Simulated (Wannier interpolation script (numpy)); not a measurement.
# Spin Hall conductivity of AlRh by two programs

AlRh, cubic, space group Pm3̄m (No. 221), with a = 2.977 Å. The same cell went through two programs with PBE and spin–orbit coupling: the unnamed code with soft PAW potentials and a cutoff of 420 eV, Quantum ESPRESSO with norm-conserving potentials and 1020 eV. Both sets of Wannier functions (5 × 5 × 5 k-points) were summed by one script, so the plot compares the states and their Wannier functions, not the sum. σ^z_xy is the flow along x of spin along z, driven by a field along y. Values are in (ħ/e) S/cm and double in the other common unit, ħ/2e.

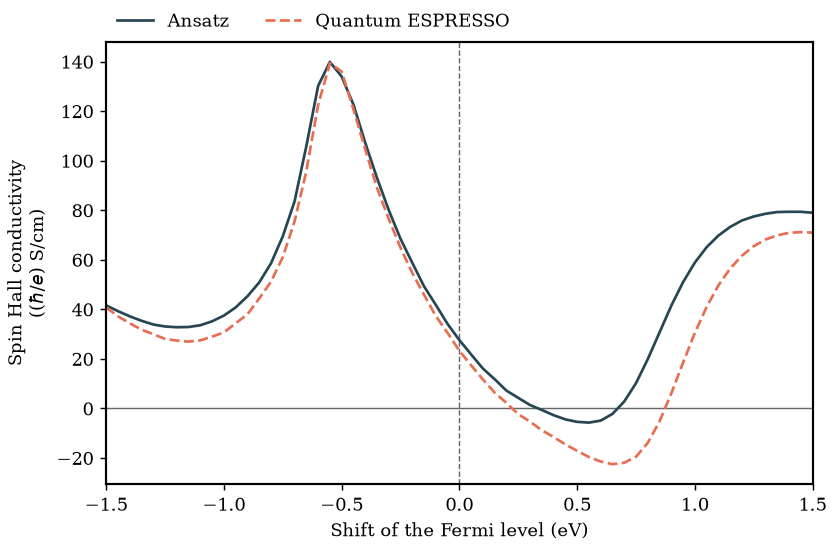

At the Fermi level the spin Hall conductivity σ^z_xy is 28 with the unnamed code and 23 (ħ/e) S/cm with Quantum ESPRESSO. Over the range shown the curves lie at most 36 (ħ/e) S/cm apart, at +0.85 eV, or 26 % of the largest value. This is the intrinsic part alone; skew scattering and side jump are left out. The structure is taken as given: this run doesn't tell whether it is the form that the compound takes at room conditions.

Values given without a source come from calculations.

Measured cost of this study's runs, whether or not they are used above (PBE, spin-orbit, AlRh, 2 atoms), on shared hosts:

| program | run | k-mesh | cutoff | hardware | wall time |
| --- | --- | --- | --- | --- | --- |
| Wannier interpolation script | sums over meshes up to 105×105×105 | 5×5×5 | 420 eV | 4 threads of Arm Neoverse V2 | 37 s |
| Quantum ESPRESSO's pw.x | SCF | 7×7×7 | 1020.4 eV | 4 MPI ranks of Arm Neoverse V2 | 7.4 s |
| Quantum ESPRESSO's pw.x | states at fixed density | 5×5×5 | 1020.4 eV | 4 MPI ranks of Arm Neoverse V2 | 75 s |
| Wannier interpolation script | sums over meshes up to 105×105×105 | 5×5×5 | 1020.4 eV | 4 threads of Arm Neoverse V2 | 31 s |

Each time is that of one step. Some steps read the files of earlier runs, which need not all be listed here.
